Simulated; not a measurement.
# Mo2C (Pbcn): electron–phonon coupling and resistivity

Aim: how strongly do electrons couple to phonons in Mo2C (Pbcn), and what resistivity does that give?

Method: DFT PBEsol, scalar-relativistic, plane waves, PAW; PAW set soft_1.

## (1) Starting point

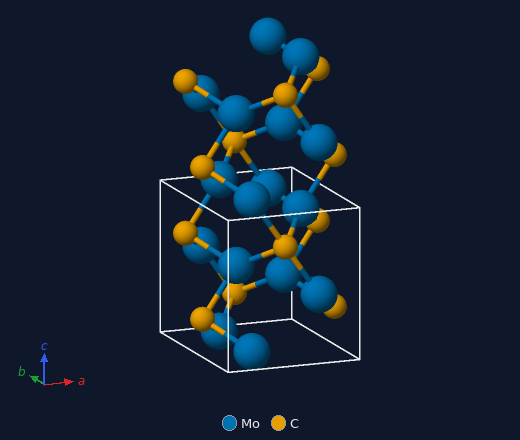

Start, viewed slightly off an axis; molybdenum blue, carbon orange. 1×1×2 cells are drawn. Some periodic images of atoms are drawn too.

## (2) Relaxation

The structure is brought to rest under this functional.

File input.yaml:

```yaml
crystal:
  lattice:
    - [4.735, 0.0, 0.0]
    - [0.0, 6.025, 0.0]
    - [0.0, 0.0, 5.21]
  atoms:
    - { symbol: Mo, position: [0.245, 0.125, 0.083] }
    - { symbol: Mo, position: [0.255, 0.375, 0.583] }
    - { symbol: Mo, position: [0.745, 0.375, 0.917] }
    - { symbol: Mo, position: [0.755, 0.125, 0.417] }
    - { symbol: Mo, position: [0.755, 0.875, 0.917] }
    - { symbol: Mo, position: [0.745, 0.625, 0.417] }
    - { symbol: Mo, position: [0.255, 0.625, 0.083] }
    - { symbol: Mo, position: [0.245, 0.875, 0.583] }
    - { symbol: C, position: [0.0, 0.375, 0.25] }
    - { symbol: C, position: [0.5, 0.125, 0.75] }
    - { symbol: C, position: [0.0, 0.625, 0.75] }
    - { symbol: C, position: [0.5, 0.875, 0.25] }
kpoints:
  mp_grid: { grid: [6, 4, 6] }
hamiltonian:
  xc: pbesol
  pseudopotentials: { kind: paw, paw: { folder: soft_1 }, xc_functional: pbe }
scf:
  occupations: { method: gaussian, width: 0.1 }
output:
  forces: true
  stress: true
  eigenvalues: true
relax:
  adjacent_minimum: "off"
  f_tol: 0.005
  max_steps: 80
  cell: { stress_tol: 0.05 }
```

On the command line:

```sh
$ dft run input.yaml --threads 16 --pin off --max-ram 92160MiB --backend cuda --events-out ev --progress --plain --runs-dir out --max-vram 78GiB
```

Numbers of over 12 decimals in the logs are rounded to 6 here.

The log of the run:

```text
Engine: dft, aarch64-unknown-linux-gnu
Pseudopotentials: kind: paw
Pseudopotential: Mo, paw, valence charge 14, recommended cutoff 420 eV (normal), soft_1/Mo.paw
Pseudopotential: C, paw, valence charge 4, recommended cutoff 420 eV (normal), soft_1/C.paw
Functional definition: PBEsol
  exchange = pbesol_x
  correlation = pbesol_c
[...]
Crystal: 12 atoms, lattice volume = 148.633 Å³
Basis set: ecut = 420 eV, 2911 PW (Γ), exchange–correlation on 64×90×72 points (8 copies of the dense FFT grid, shifted against one another)
Bands: 77, of which v1, the nominal top of the filled ones, is band 64 counted from 1 (63 counted from 0)
Symmetry: 8 space group operations
Space group: Pbcn (ITA 60), of the structure as read, at distance tolerance 5.3e-5 Å
k-points: 48 of 144
Non-local potential: Mo, projectors of the file, l = 0: 3, l = 1: 2, l = 2: 2, l = 3: 1
Non-local potential: C, projectors of the file, l = 0: 2, l = 1: 2, l = 2: 1
PAW form: soft (Blöchl's): semilocal exchange-correlation on the pseudo side does not see the compensation charge
PAW frozen core: Mo, regenerated for the run's functional, and the local potential with it (the file was generated under x = pbe(κ = 0.804, μ = 0.219515), c = pbe(β = 0.066725))
PAW frozen core: C, regenerated for the run's functional, and the local potential with it (the file was generated under x = pbe(κ = 0.804, μ = 0.219515), c = pbe(β = 0.066725))
PAW one-centre angular grid: Mo, 590 points (default); XC on 64 Gauss nodes
PAW one-centre angular grid: C, 110 points (default); XC on 64 Gauss nodes
Initial density: superposition of atomic densities (chi_scale 0.1, normalization cell, long waves kept (reshape's long-wave potential 0.00 eV rms))
Initial wavefunctions: pseudopotential atomic-orbital guess
[...]
Functional: x = pbesol(κ = 0.804, μ = 0.123457), c = pbesol(β = 0.046)
SCF iter   1: F=—  HF=-40183.482663 eV  |F-HF|=—  |Δ(HF+E_count)|=         —  Δρ=1.60e-1  dr2=5.29e1  ethr=3.10e-3  ⟨swp⟩=5.1  Hψ=11825  notcnv=0
preconditioner: auto → Kerker (q_TF=auto, 2.661 Å⁻¹)  [metal: Δε(μ)=0.011 eV  Ē_g=7.286 eV  σ=0.100 eV  W_gap=0.06  n_scr=44 (ndim 8)  ℏωp=24.4 eV  f_vac=0.000  D(μ)=6.75/eV (n_scr^D=60)]
SCF iter   2: F=—  HF=-40171.422331 eV  |F-HF|=—  |Δ(HF+E_count)|=    1.21e1  Δρ=6.79e-2  dr2=8.95e0  ethr=3.10e-3  ⟨swp⟩=3.0  Hψ=7796  notcnv=0  defer=144
[...]
SCF iter   8: F=-40169.037946 eV  HF=-40169.037946 eV  |F-HF|=3.14e-9  |Δ(HF+E_count)|=   3.18e-8  Δρ=2.27e-6  dr2=7.65e-9  ethr=7.81e-11  ⟨swp⟩=11.0  Hψ=16153  notcnv=0
SCF 1 converged in 8 iterations: F = -40169.037946 eV  dr2 = 7.65e-9
  greatest PAW one-centre occupation: 0.999 electrons in one spin orbital (limit 2), on the Mo atom at site 7 (counted from 0), in its partial waves of l = 0
relax step   1: F+E_penalty+E_count = -40169.03794583 eV  Δ(F+E_penalty+E_count) = +0.000e0 eV  max|allowed force component| = 4.382e-1 eV/Å  Δτ_max = 0.0000 Å  P = -4.812 GPa  Ω = 148.633 Å³  (8 SCF iters, dr2 threshold 1.00e-7 eV, accepted)
[...]
Crystal: 12 atoms, lattice volume = 145.049 Å³
Basis set: ecut = 420 eV, 2833 PW (Γ), exchange–correlation on 64×90×72 points (8 copies of the dense FFT grid, shifted against one another)
[...]
iter 1 solved again at ethr=5.02e-5 eV; its pass at ethr=3.10e-3 eV (dr2=6.43e-2 eV) is discarded
SCF iter   1: F=—  HF=-40169.116966 eV  |F-HF|=—  |Δ(HF+E_count)|=         —  Δρ=6.79e-3  dr2=6.74e-2  ethr=5.02e-5  ⟨swp⟩=1.2  Hψ=16752  notcnv=0
preconditioner: auto → Kerker (q_TF=auto, 2.672 Å⁻¹)  [metal: Δε(μ)=0.031 eV  Ē_g=6.219 eV  σ=0.100 eV  W_gap=0.17  n_scr=44 (ndim 8)  ℏωp=24.7 eV  f_vac=0.000  D(μ)=7.02/eV (n_scr^D=64)]
SCF iter   2: F=—  HF=-40169.104642 eV  |F-HF|=—  |Δ(HF+E_count)|=   1.23e-2  Δρ=3.35e-3  dr2=1.33e-2  ethr=5.02e-5  ⟨swp⟩=2.0  Hψ=4528  notcnv=0
[...]
SCF iter   6: F=-40169.102008 eV  HF=-40169.102008 eV  |F-HF|=1.08e-8  |Δ(HF+E_count)|=   7.44e-8  Δρ=3.71e-6  dr2=1.98e-8  ethr=2.92e-10  ⟨swp⟩=2.6  Hψ=13698  notcnv=0
SCF 2 converged in 6 iterations: F = -40169.102008 eV  dr2 = 1.98e-8
  greatest PAW one-centre occupation: 0.999 electrons in one spin orbital (limit 2), on the Mo atom at site 3 (counted from 0), in its partial waves of l = 0
relax step   2: F+E_penalty+E_count = -40169.10200827 eV  Δ(F+E_penalty+E_count) = -6.406e-2 eV  max|allowed force component| = 2.354e-1 eV/Å  Δτ_max = 0.0298 Å  P = +2.990 GPa  Ω = 145.049 Å³  energy of the carried Pulay correction = +2.287e-3 eV  (6 SCF iters, dr2 threshold 1.20e-6 eV, accepted)
[...]
relax step   3: F+E_penalty+E_count = -40169.12430110 eV  Δ(F+E_penalty+E_count) = -2.229e-2 eV  max|allowed force component| = 1.767e-1 eV/Å  Δτ_max = 0.0102 Å  P = +0.261 GPa  Ω = 146.241 Å³  energy of the carried Pulay correction = +1.520e-3 eV  (6 SCF iters, dr2 threshold 1.20e-6 eV, accepted)
[...]
relax step   4: F+E_penalty+E_count = -40169.12746178 eV  Δ(F+E_penalty+E_count) = -3.161e-3 eV  max|allowed force component| = 5.062e-2 eV/Å  Δτ_max = 0.0151 Å  P = -0.192 GPa  Ω = 146.497 Å³  energy of the carried Pulay correction = +1.356e-3 eV  (6 SCF iters, dr2 threshold 1.20e-6 eV, accepted)
[...]
relax step   5: F+E_penalty+E_count = -40169.13064454 eV  Δ(F+E_penalty+E_count) = -3.183e-3 eV  max|allowed force component| = 4.665e-3 eV/Å  Δτ_max = 0.0064 Å  P = +0.001 GPa  Ω = 146.384 Å³  energy of the carried Pulay correction = +1.429e-3 eV  (6 SCF iters, dr2 threshold 1.15e-6 eV, accepted)
[...]
relax step   6: F+E_penalty+E_count = -40169.13074173 eV  Δ(F+E_penalty+E_count) = -9.719e-5 eV  max|allowed force component| = 2.794e-3 eV/Å  Δτ_max = 0.0010 Å  P = -0.007 GPa  Ω = 146.395 Å³  energy of the carried Pulay correction = +1.421e-3 eV  (6 SCF iters, dr2 threshold 1.14e-7 eV, accepted)
[...]
relax step   7: F+E_penalty+E_count = -40169.12937201 eV  Δ(F+E_penalty+E_count) = +1.370e-3 eV  max|allowed force component| = 2.805e-3 eV/Å  Δτ_max = 0.0000 Å  P = -0.019 GPa  Ω = 146.395 Å³  stress off target by 4.94e-2 GPa  SCF on the basis re-selected at this cell (its energy is not comparable with the rows above)  (8 SCF iters)
[...]
-0.000000       0.006702       0.000000
        0.000000       0.000000      -0.049353
  P = ⅓ Tr σ = -0.0187 GPa (-0.187 kbar)
--- Band table (eV; the first three rows and the last of 48) ---
  k-point 0: bands = ["-41.2295", "-41.0980", "-41.0970", "-41.0867", "-41.0664", "-41.0430", "-41.0410", "-41.0342", "-15.9984", "-15.7878", "-15.6157", "-15.6146", "-15.5534", "-15.5250", "-15.4907", "-15.4225", "-15.3922", "-15.3502", "-15.2832", "-15.2783", "-15.1830", "-15.1805", "-15.1739", "-15.1710", "-15.1699", "-15.0021", "-14.9546", "-14.9528", "-14.9187", "-14.8140", "-14.8087", "-14.7541", "6.6990", "8.3 [...]
  k-point 1: bands = ["-41.2217", "-41.1082", "-41.0972", "-41.0874", "-41.0632", "-41.0428", "-41.0412", "-41.0341", "-15.9839", "-15.7453", "-15.7110", "-15.5519", "-15.5302", "-15.5205", "-15.5165", "-15.4382", "-15.4269", "-15.3929", "-15.2771", "-15.2365", "-15.2011", "-15.1810", "-15.1521", "-15.1455", "-15.1165", "-15.0406", "-14.9766", "-14.9351", "-14.9225", "-14.8200", "-14.8143", "-14.7596", "6.8214", "8.2 [...]
  k-point 2: bands = ["-41.2000", "-41.1356", "-41.0951", "-41.0894", "-41.0550", "-41.0425", "-41.0415", "-41.0371", "-15.9437", "-15.8052", "-15.6356", "-15.5688", "-15.5486", "-15.5127", "-15.5021", "-15.4994", "-15.4274", "-15.3776", "-15.2537", "-15.2342", "-15.2170", "-15.1739", "-15.1695", "-15.0998", "-15.0764", "-15.0518", "-15.0386", "-14.9755", "-14.8612", "-14.8296", "-14.8183", "-14.7769", "7.1509", "7.9 [...]
  k-point 47: bands = ["-41.0903", "-41.0903", "-41.0903", "-41.0903", "-41.0842", "-41.0842", "-41.0842", "-41.0842", "-15.7592", "-15.7592", "-15.7592", "-15.7592", "-15.5013", "-15.5013", "-15.5013", "-15.5013", "-15.2767", "-15.2767", "-15.2767", "-15.2767", "-15.1262", "-15.1262", "-15.1262", "-15.1262", "-15.0713", "-15.0713", "-15.0713", "-15.0713", "-14.8698", "-14.8698", "-14.8698", "-14.8698", "8.1312", "8. [...]
--- Relaxed structure (6 steps of the walk, 6 accepted, 1 SCFs on fresh bases) ---
  F+E_penalty+E_count = -40169.12937201 eV   max|allowed force component| = 2.805e-3 eV/Å   (the final SCF, on the basis selected at the relaxed cell)
  cell:  # Å, volume = 146.3952 Å³
    - [4.712934, 0, 0]
    - [0, 5.999175, 0]
    - [0, 0, 5.177782]
  atoms:
    - { symbol: Mo, position: [0.245976, 0.122689, 0.079554] }
    - { symbol: Mo, position: [0.254024, 0.377311, 0.579554] }
    - { symbol: Mo, position: [0.745976, 0.377311, 0.920446] }
    - { symbol: Mo, position: [0.754024, 0.122689, 0.420446] }
    - { symbol: Mo, position: [0.754024, 0.877311, 0.920446] }
    - { symbol: Mo, position: [0.745976, 0.622689, 0.420446] }
    - { symbol: Mo, position: [0.254024, 0.622689, 0.079554] }
    - { symbol: Mo, position: [0.245976, 0.877311, 0.579554] }
    - { symbol: C, position: [0, 0.377276, 0.250000] }
    - { symbol: C, position: [0.5, 0.122724, 0.75] }
    - { symbol: C, position: [0, 0.622724, 0.75] }
    - { symbol: C, position: [0.5, 0.877276, 0.250000] }
```

The job ended after 6.8 s (1 × NVIDIA GB200 with 16 threads of Arm Neoverse V2, shared host; peak memory 1.1 GiB).

The steps of the relaxation:

```
step  energy less that of the first step (eV)  largest force component (eV/Å)  pressure (GPa)  volume (Å³)
   1                                   0.0000                          0.4382           -4.81       148.63
   2                                  -0.0641                          0.2354            2.99       145.05
   3                                  -0.0864                          0.1767            0.26       146.24
   4                                  -0.0895                          0.0506           -0.19       146.50
   5                                  -0.0927                          0.0047            0.00       146.38
   6                                  -0.0928                          0.0028           -0.01       146.40
   7                                  -0.0914                          0.0028           -0.02       146.40
```

The log counts 1 steps on a newly chosen plane-wave basis, not all of them marked here; energy and pressure can jump at such steps.

The run keeps the 8 symmetry operations that it works with, so distortions that break them were not tested.

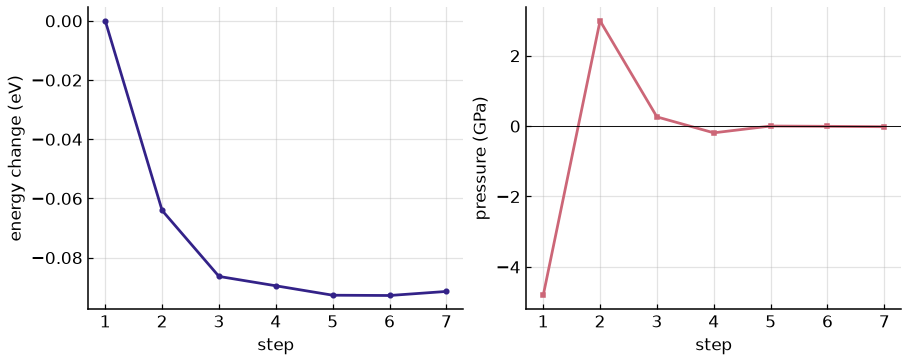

Energy and pressure along the relaxation.

```
conventional cell, symmetrised  before  after  change
                         a (Å)   4.735  4.713  -0.5 %
                         b (Å)   6.025  5.999  -0.4 %
                         c (Å)   5.210  5.178  -0.6 %
              volume (Å³/atom)   12.39  12.20  -1.5 %
```

The atoms that moved most (Å, as changes of fractional coordinates times the final cell):

```
atom      dx      dy      dz  length
 Mo8   0.005   0.014  -0.018   0.023
 Mo5  -0.005   0.014   0.018   0.023
 Mo4  -0.005  -0.014   0.018   0.023
 Mo6   0.005  -0.014   0.018   0.023
 Mo1   0.005  -0.014  -0.018   0.023
 Mo7  -0.005  -0.014  -0.018   0.023
 Mo2  -0.005   0.014  -0.018   0.023
 Mo3   0.005   0.014   0.018   0.023
```

Numbers from this step:

```yaml
pressure: -0.01867 GPa
volume_per_atom: 12.20 Å³/atom
metallic_on_mesh: yes
gap_on_the_k_mesh: 0 eV
```

The largest force is now 0.0028 eV/Å and the largest stress component 0.049 GPa.

## (3) Relaxing tightly for phonons

Residual forces and stress shift phonon frequencies, so the cell is relaxed again, with tight thresholds and the mesh and smearing of this input.

File input.yaml:

```yaml
crystal:
  lattice:
    - [4.7129341844, 0.0, 0.0]
    - [0.0, 5.9991750298, 0.0]
    - [0.0, 0.0, 5.1777824646]
  atoms:
    - { symbol: Mo, position: [0.2459756941, 0.1226889172, 0.0795543012] }
    - { symbol: Mo, position: [0.2540243059, 0.3773110828, 0.5795543012] }
    - { symbol: Mo, position: [0.7459756941, 0.3773110828, 0.9204456988] }
    - { symbol: Mo, position: [0.7540243059, 0.1226889172, 0.4204456988] }
    - { symbol: Mo, position: [0.7540243059, 0.8773110828, 0.9204456988] }
    - { symbol: Mo, position: [0.7459756941, 0.6226889172, 0.4204456988] }
    - { symbol: Mo, position: [0.2540243059, 0.6226889172, 0.0795543012] }
    - { symbol: Mo, position: [0.2459756941, 0.8773110828, 0.5795543012] }
    - { symbol: C, position: [0.0, 0.3772764215, 0.25] }
    - { symbol: C, position: [0.5, 0.1227235785, 0.75] }
    - { symbol: C, position: [0.0, 0.6227235785, 0.75] }
    - { symbol: C, position: [0.5, 0.8772764215, 0.25] }
kpoints:
  mp_grid: { grid: [6, 5, 6] }
hamiltonian:
  xc: pbesol
  pseudopotentials: { kind: paw, paw: { folder: soft_1 }, xc_functional: pbe }
scf:
  occupations: { method: methfessel_paxton, width: 0.2 }
output:
  forces: true
  stress: true
  eigenvalues: true
relax:
  adjacent_minimum: "off"
  f_tol: 0.001
  max_steps: 60
  cell: { stress_tol: 0.01 }
```

The log of the run:

```text
[the first part of the log is left out]
[...]
relax step   6: F+E_penalty+E_count = -40169.12805609 eV  Δ(F+E_penalty+E_count) = +3.780e-5 eV  max|allowed force component| = 2.233e-4 eV/Å  Δτ_max = 0.0000 Å  P = -0.001 GPa  Ω = 146.340 Å³  stress off target by 6.52e-4 GPa  SCF on the basis re-selected at this cell (its energy is not comparable with the rows above)  (6 SCF iters)
[...]
max |Σ_I F_I| component: 3.90e-18 eV/Å
--- Stress (GPa, compression-positive) ---
[...]
- { symbol: Mo, position: [0.254259, 0.377598, 0.579673] }
    - { symbol: Mo, position: [0.745741, 0.377598, 0.920327] }
    - { symbol: Mo, position: [0.754259, 0.122402, 0.420327] }
    - { symbol: Mo, position: [0.754259, 0.877598, 0.920327] }
    - { symbol: Mo, position: [0.745741, 0.622402, 0.420327] }
    - { symbol: Mo, position: [0.254259, 0.622402, 0.079673] }
    - { symbol: Mo, position: [0.245741, 0.877598, 0.579673] }
    - { symbol: C, position: [0, 0.377257, 0.25] }
    - { symbol: C, position: [0.500000, 0.122743, 0.75] }
    - { symbol: C, position: [0, 0.622743, 0.75] }
    - { symbol: C, position: [0.500000, 0.877257, 0.25] }
[key lines of the parts left out:]
P = ⅓ Tr σ = -0.0006 GPa (-0.006 kbar)
```

Wall time 5.7 s (1 × NVIDIA GB200 with 16 threads); peak memory 1.2 GiB.

Little changed from the start: no atom moved by 0.005 Å and no cell edge by 0.1 %.

This step gave:

```
pressure        : -5.69e-4 GPa
volume per atom : 12.19 Å³/atom
```

The largest force is now 2.2e-4 eV/Å and the largest stress component 6.5e-4 GPa, small enough for phonons.

(Continued in part 2 of 3.)

[Logs are printed without paths, hosts, clocks, repeated set-up lines and the standing remarks that a program may print on its own settings, such as how far it seeks lower states.]

[Hosts, paths, dates, database ids (printed as entryN), source tags and the programs' standing remarks are cut or masked in the printed files.]
